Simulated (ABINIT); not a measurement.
# Hubbard response calculation of CrTe2 (part 1 of 4)

The run: hubbard response calculation of CrTe2 (3 atoms in the cell). Method and program: Kohn-Sham DFT of a periodic cell, LDA, DFT+U, JTH PAW LDA v2.0, spin-polarised (ABINIT 10.8.3).

The structure derives from a Materials Project entry.

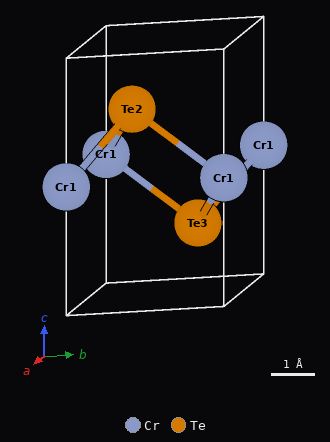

Fig. 1: The structure (ball-and-stick view of the cell of the calculation, seen slightly off an axis; atoms are numbered from 1 in the order of the input). An atom can appear more than once, as a periodic image.

Input file:
```
# Datasets
ndtset 3

# Pseudopotentials
pp_dirpath "./"
pseudos "Cr.LDA_PW-JTH.xml, Te.LDA_PW-JTH.xml"

# Structure
acell 3*1.0 Angstrom
rprim
     3.8632595901     0.0000000000     0.0000000000
    -1.9316297951     3.3456809465     0.0000000000
     0.0000000000     0.0000000000     6.1995532122
ntypat 2
znucl 24 52
natom 3
typat 1 2 2
xred
            0.0            0.0            1/2
            2/3            1/3   0.7478754700
            1/3            2/3   0.2521245300

# Plane-wave basis
ecut 17.0
pawecutdg 34.0

# k points
kptopt 2
ngkpt 4 4 2
nshiftk 1
shiftk 0.0 0.0 0.0

# Exchange and correlation
ixc 7

# Bands and occupations
nband 18
occopt 3
tsmear 0.05 eV

# Spin
nsppol 2
spinat
     0.0000000000     0.0000000000     3.0000000000
     0.0000000000     0.0000000000     0.0000000000
     0.0000000000     0.0000000000     0.0000000000
nsym 1

# DFT+U
usepawu 1
lpawu 2 -1
upawu 0.0 0.0 eV
jpawu 0.0 0.0 eV
dmatpuopt 3

# SCF cycle
nstep 120
tolvrs 1.0e-9

# Output
prteig 0
prtebands 0
prtden 0
prtwf 0

# Linear response
irdwfk 1
macro_uj 1
pawujat 1
pawujv1 -0.1 eV
pawujv2 0.05 eV
pawujv3 0.1 eV
```

File gs.abi:
```
# Pseudopotentials
pp_dirpath "./"
pseudos "Cr.LDA_PW-JTH.xml, Te.LDA_PW-JTH.xml"

# Structure
acell 3*1.0 Angstrom
rprim
     3.8632595901     0.0000000000     0.0000000000
    -1.9316297951     3.3456809465     0.0000000000
     0.0000000000     0.0000000000     6.1995532122
ntypat 2
znucl 24 52
natom 3
typat 1 2 2
xred
            0.0            0.0            1/2
            2/3            1/3   0.7478754700
            1/3            2/3   0.2521245300

# Plane-wave basis
ecut 17.0
pawecutdg 34.0

# k points
kptopt 2
ngkpt 4 4 2
nshiftk 1
shiftk 0.0 0.0 0.0

# Exchange and correlation
ixc 7

# Bands and occupations
nband 18
occopt 3
tsmear 0.05 eV

# Spin
nsppol 2
spinat
     0.0000000000     0.0000000000     3.0000000000
     0.0000000000     0.0000000000     0.0000000000
     0.0000000000     0.0000000000     0.0000000000
nsym 1

# DFT+U
usepawu 1
lpawu 2 -1
upawu 0.0 0.0 eV
jpawu 0.0 0.0 eV
dmatpuopt 3

# SCF cycle
nstep 120
tolvrs 1.0e-9

# Output
prteig 0
prtebands 0
prtden 0
```

Hardware: 1 thread of Arm Neoverse V1, 24 GiB of memory available, shared host.

Command:
```bash
abinit gs.abi > log 2>&1
ln -s gso_WFK runi_DS1_WFK
ln -s gso_WFK runi_DS2_WFK
ln -s gso_WFK runi_DS3_WFK
abinit run.abi > log 2>&1
lruj runo_DS1_LRUJ.nc runo_DS2_LRUJ.nc runo_DS3_LRUJ.nc > lruj.log 2>&1
```

Log:
```
.Version 10.8.3 of ABINIT
 DATASET    1 : space group P1 (#  1); Bravais aP (primitive triclinic)
================================================================================
 Values of the parameters that define the memory need for DATASET  1.
     intxc =       0    ionmov =       0      iscf =      17    lmnmax =      18
     lnmax =       6     mgfft =      45  mpssoang =       3    mqgrid =    3076
     natom =       3  nloc_mem =       2    nspden =       2   nspinor =       1
    nsppol =       2      nsym =       1    n1xccc =       1    ntypat =       2
    occopt =       3   xclevel =       1
       mpw =        1812          nfft =       40500          nkpt =          20
 PAW method is used; the additional fine FFT grid is defined by:
   mgfftf=        64    nfftf =    102400
================================================================================
================================================================================

 DATASET    2 : space group P1 (#  1); Bravais aP (primitive triclinic)
================================================================================
 Values of the parameters that define the memory need for DATASET  2.
     intxc =       0    ionmov =       0      iscf =      17    lmnmax =      18
     lnmax =       6     mgfft =      45  mpssoang =       3    mqgrid =    3076
     natom =       3  nloc_mem =       2    nspden =       2   nspinor =       1
    nsppol =       2      nsym =       1    n1xccc =       1    ntypat =       2
    occopt =       3   xclevel =       1
       mpw =        1812          nfft =       40500          nkpt =          20
 PAW method is used; the additional fine FFT grid is defined by:
   mgfftf=        64    nfftf =    102400
================================================================================
================================================================================

 DATASET    3 : space group P1 (#  1); Bravais aP (primitive triclinic)
================================================================================
 Values of the parameters that define the memory need for DATASET  3.
     intxc =       0    ionmov =       0      iscf =      17    lmnmax =      18
     lnmax =       6     mgfft =      45  mpssoang =       3    mqgrid =    3076
     natom =       3  nloc_mem =       2    nspden =       2   nspinor =       1
    nsppol =       2      nsym =       1    n1xccc =       1    ntypat =       2
    occopt =       3   xclevel =       1
       mpw =        1812          nfft =       40500          nkpt =          20
 PAW method is used; the additional fine FFT grid is defined by:
   mgfftf=        64    nfftf =    102400
================================================================================
================================================================================

--------------------------------------------------------------------------------
------------- Echo of variables that govern the present computation ------------
--------------------------------------------------------------------------------
 -outvars: echo values of preprocessed input variables --------
            acell      1.8897261259E+00  1.8897261259E+00  1.8897261259E+00 Bohr
              amu      5.19961000E+01  1.27600000E+02
         atvshift1      -0.00367   -0.00367   -0.00367   -0.00367   -0.00367
                        -0.00367   -0.00367   -0.00367   -0.00367   -0.00367
                         0.00000    0.00000    0.00000    0.00000    0.00000
                         0.00000    0.00000    0.00000    0.00000    0.00000
                         0.00000    0.00000    0.00000    0.00000    0.00000
                         0.00000    0.00000    0.00000    0.00000    0.00000
         atvshift2       0.00184    0.00184    0.00184    0.00184    0.00184
                         0.00184    0.00184    0.00184    0.00184    0.00184
                         0.00000    0.00000    0.00000    0.00000    0.00000
                         0.00000    0.00000    0.00000    0.00000    0.00000
                         0.00000    0.00000    0.00000    0.00000    0.00000
                         0.00000    0.00000    0.00000    0.00000    0.00000
         atvshift3       0.00367    0.00367    0.00367    0.00367    0.00367
                         0.00367    0.00367    0.00367    0.00367    0.00367
                         0.00000    0.00000    0.00000    0.00000    0.00000
                         0.00000    0.00000    0.00000    0.00000    0.00000
                         0.00000    0.00000    0.00000    0.00000    0.00000
                         0.00000    0.00000    0.00000    0.00000    0.00000
           diemix      4.50000000E-01
        dmatpuopt           3
             ecut      1.70000000E+01 Hartree
           irdwfk           1
              ixc           7
           jdtset        1    2    3
           kptopt           2
         kptrlatt        4    0    0      0    4    0      0    0    2
          kptrlen      2.34309153E+01
            lpawu           2      -1
         macro_uj        1
            natom           3
            nband          18
        natvshift        5
           ndtset           3
            ngfft          30      30      45
          ngfftdg          40      40      64
             nkpt          20
           nspden           2
           nsppol           2
            nstep         120
             nsym           1
           ntypat           2
           occopt           3
        pawecutdg      3.40000000E+01 Hartree
           pawujv1    -3.6749322176E-03 Hartree
           pawujv2     1.8374661088E-03 Hartree
           pawujv3     3.6749322176E-03 Hartree
           prtden           0
        prtebands           0
           prteig           0
            prtwf           0
            rprim      3.8632595901E+00  0.0000000000E+00  0.0000000000E+00
                      -1.9316297951E+00  3.3456809465E+00  0.0000000000E+00
                       0.0000000000E+00  0.0000000000E+00  6.1995532122E+00
          spgroup           1
           spinat      0.0000000000E+00  0.0000000000E+00  3.0000000000E+00
                       0.0000000000E+00  0.0000000000E+00  0.0000000000E+00
                       0.0000000000E+00  0.0000000000E+00  0.0000000000E+00
           tolvrs      1.00000000E-09
           tsmear      1.83746611E-03 Hartree
            typat      1  2  2
          usepawu           1
           useylm           1
           xangst      0.0000000000E+00  0.0000000000E+00  3.0997766061E+00
                       1.9316297950E+00  1.1152269822E+00  4.6364937724E+00
                      -3.3333481707E-11  2.2304539643E+00  1.5630594398E+00
            xcart      0.0000000000E+00  0.0000000000E+00  5.8577288370E+00
                       3.6502512893E+00  2.1074735645E+00  8.7617034142E+00
                      -6.2991151249E-11  4.2149471290E+00  2.9537542598E+00
             xred      0.0000000000E+00  0.0000000000E+00  5.0000000000E-01
                       6.6666666667E-01  3.3333333333E-01  7.4787547000E-01
                       3.3333333333E-01  6.6666666667E-01  2.5212453000E-01
            znucl       24.00000   52.00000

================================================================================

 chkinp: Checking input parameters for consistency, jdtset=   1.

 chkinp: Checking input parameters for consistency, jdtset=   2.

 chkinp: Checking input parameters for consistency, jdtset=   3.

================================================================================
== DATASET  1 ==================================================================

--- !DatasetInfo
iteration_state: {dtset: 1, }
dimensions: {natom: 3, nkpt: 20, mband: 18, nsppol: 2, nspinor: 1, nspden: 2, mpw: 1812, }
cutoff_energies: {ecut:  17.0, pawecutdg:  34.0, }
electrons: {nelect:   2.60000000E+01, charge:   0.00000000E+00, occopt:   3.00000000E+00, tsmear:   1.83746611E-03, }
meta: {optdriver: 0, ionmov: 0, optcell: 0, iscf: 17, paral_kgb: 0, }
...

 Exchange-correlation functional for the present dataset will be:
  LDA: Perdew-Wang 92 LSD fit to Ceperley-Alder data - ixc=7
  J.P.Perdew and Y.Wang, PRB 45, 13244 (1992)

 Real(R)+Recip(G) space primitive vectors, cartesian coordinates (Bohr,Bohr^-1):
 R(1)=  7.3005026  0.0000000  0.0000000  G(1)=  0.1369769  0.0790836  0.0000000
 R(2)= -3.6502513  6.3224207  0.0000000  G(2)=  0.0000000  0.1581673  0.0000000
 R(3)=  0.0000000  0.0000000 11.7154577  G(3)=  0.0000000  0.0000000  0.0853573
 Unit cell volume ucvol=  5.4074861E+02 bohr^3
 Angles (23,13,12)=  9.00000000E+01  9.00000000E+01  1.20000000E+02 degrees

 Coarse grid specifications (used for wave-functions):

 getcut: wavevector=  0.0000  0.0000  0.0000  ngfft=  30  30  45
         ecut(hartree)=     17.000   => boxcut(ratio)=   2.02350

 Fine grid specifications (used for densities):

 getcut: wavevector=  0.0000  0.0000  0.0000  ngfft=  40  40  64
         ecut(hartree)=     34.000   => boxcut(ratio)=   2.08121

--- Pseudopotential description ------------------------------------------------
- pspini: atom type   1  psp file is ./Cr.LDA_PW-JTH.xml
 Pseudopotential format is: paw10
 basis_size (lnmax)=  6 (lmn_size= 18), orbitals=   0   0   1   1   2   2
 Spheres core radius: rc_sph= 2.10817612
 Shapefunction is SIN type: shapef(r)=[sin(pi*r/rshp)/(pi*r/rshp)]**2
 Radius for shape functions =  1.80035846
 Compensation charge density is not taken into account in XC energy/potential

- pspini: atom type   2  psp file is ./Te.LDA_PW-JTH.xml
 Pseudopotential format is: paw10
 basis_size (lnmax)=  4 (lmn_size=  8), orbitals=   0   0   1   1
 Spheres core radius: rc_sph= 2.31107438
 Shapefunction is SIN type: shapef(r)=[sin(pi*r/rshp)/(pi*r/rshp)]**2
 Radius for shape functions =  2.10488624
 Compensation charge density is not taken into account in XC energy/potential

   6.36236637E+03                                ecore*ucvol(ha*bohr**3)
--------------------------------------------------------------------------------

-inwffil : will read wavefunctions from disk file runi_DS1_WFK

 ******************************************
 DFT+U Method used: FLL
 ******************************************

================================================================================

--- !BeginCycle
iteration_state: {dtset: 1, }
solver: {iscf: 17, nstep: 120, nline: 4, wfoptalg: 10, }
tolerances: {tolvrs: 1.00E-09, }
...

     iter   Etot(hartree)      deltaE(h)  residm     nres2   difmagsph maxmagsph
 ETOT  1  -104.39507234986    -1.044E+02 7.294E-05 6.559E-02 2.527E+00 2.527E+00
 ETOT  2  -104.39533545928    -2.631E-04 1.049E-04 2.711E-01 5.979E-02 2.467E+00
 ETOT  3  -104.39497367576     3.618E-04 7.472E-05 4.275E-03 3.544E-02 2.503E+00
 ETOT  4  -104.39498122843    -7.553E-06 1.079E-04 2.754E-03 1.217E-04 2.503E+00
 ETOT  5  -104.39497872484     2.504E-06 9.304E-05 2.471E-04 2.696E-03 2.505E+00
 ETOT  6  -104.39497864941     7.543E-08 1.225E-04 1.527E-05 9.591E-04 2.506E+00
 ETOT  7  -104.39497864524     4.169E-09 1.005E-04 6.153E-06 1.299E-04 2.506E+00
 ETOT  8  -104.39497864351     1.729E-09 1.310E-04 4.300E-06 4.444E-05 2.506E+00
 ETOT  9  -104.39497864357    -5.893E-11 1.014E-04 3.332E-06 8.184E-05 2.506E+00
 ETOT 10  -104.39497864435    -7.863E-10 1.322E-04 2.826E-06 2.400E-05 2.506E+00
 ETOT 11  -104.39497864464    -2.853E-10 9.702E-05 2.526E-06 1.962E-05 2.506E+00
 ETOT 12  -104.39497864159     3.048E-09 1.237E-04 1.484E-06 4.262E-05 2.506E+00
 ETOT 13  -104.39497864135     2.372E-10 1.030E-04 5.469E-07 2.011E-05 2.506E+00
 ETOT 14  -104.39497864145    -9.386E-11 1.103E-04 6.222E-08 1.448E-05 2.506E+00
 ETOT 15  -104.39497864206    -6.149E-10 1.120E-04 1.389E-08 1.975E-05 2.506E+00
 ETOT 16  -104.39497864225    -1.912E-10 1.225E-04 1.715E-08 2.901E-06 2.506E+00
 ETOT 17  -104.39497864237    -1.160E-10 1.165E-04 2.844E-09 1.164E-05 2.506E+00
 ETOT 18  -104.39497864237    -4.022E-12 1.290E-04 2.443E-09 1.540E-06 2.506E+00
 ETOT 19  -104.39497864245    -7.482E-11 1.149E-04 6.530E-10 4.042E-06 2.506E+00

 At SCF step   19       nres2   =  6.53E-10 < tolvrs=  1.00E-09 =>converged.

 Cartesian components of stress tensor (hartree/bohr^3)
  sigma(1 1)=  2.17068732E-04  sigma(3 2)= -3.76722547E-10
  sigma(2 2)=  2.17068768E-04  sigma(3 1)= -2.26757662E-11
  sigma(3 3)=  1.31379296E-04  sigma(2 1)=  2.82551283E-10

--- !ResultsGS
iteration_state: {dtset: 1, }
comment   : Summary of ground state results
lattice_vectors:
- [  7.3005026,   0.0000000,   0.0000000, ]
- [ -3.6502513,   6.3224207,   0.0000000, ]
- [  0.0000000,   0.0000000,  11.7154577, ]
lattice_lengths: [   7.30050,    7.30050,   11.71546, ]
lattice_angles: [ 90.000,  90.000, 120.000, ] # degrees, (23, 13, 12)
lattice_volume:   5.4074861E+02
convergence: {deltae: -7.482E-11, res2:  6.530E-10, residm:  1.149E-04, diffor: null, }
etotal    :  -1.04394979E+02
entropy   :   0.00000000E+00
fermie    :  -1.83405366E-01
cartesian_stress_tensor: # hartree/bohr^3
- [  2.17068732E-04,   2.82551283E-10,  -2.26757662E-11, ]
- [  2.82551283E-10,   2.17068768E-04,  -3.76722547E-10, ]
- [ -2.26757662E-11,  -3.76722547E-10,   1.31379296E-04, ]
pressure_GPa:  -5.5460E+00
xred      :
- [  0.0000E+00,   0.0000E+00,   5.0000E-01, Cr]
- [  6.6667E-01,   3.3333E-01,   7.4788E-01, Te]
- [  3.3333E-01,   6.6667E-01,   2.5212E-01, Te]
cartesian_forces: # hartree/bohr
- [ -6.27067930E-08,  -7.86304440E-09,  -4.59096128E-09, ]
- [  2.59170402E-08,  -4.78680366E-08,  -3.72694066E-03, ]
- [  3.67897528E-08,   5.57310810E-08,   3.72694525E-03, ]
force_length_stats: {min:   6.33643929E-08, max:   3.72694525E-03, mean:   2.48464976E-03, }
...

 Integrated electronic and magnetization densities in atomic spheres:
 ------------------------------------------------------------------------------------------------------------
 Radius=ratsph(iatom), smearing ratsm=  0.0000. Diff(up-dn)=approximate z local magnetic moment.
    Atom    Radius    up_density   dn_density  Total(up+dn)  Diff(up-dn)
    1 Cr   2.10818     7.275188     4.768907     12.044095     2.506281
    2 Te   2.31107     1.492084     1.637852      3.129935    -0.145768
    3 Te   2.31107     1.492084     1.637852      3.129935    -0.145768
 ------------------------------------------------------------------------------------------------------------
  Sum:                10.259355     8.044610     18.303965     2.214745
 Total magnetization (from the atomic spheres):                2.214745
 Total magnetization (exact up - dn):                          2.355636
```

Cost: the ABINIT run behind this (3 atoms in its input) needed 3.5 min of wall time on one thread of Arm Neoverse V1. The machine was shared with other jobs, which can slow a run.
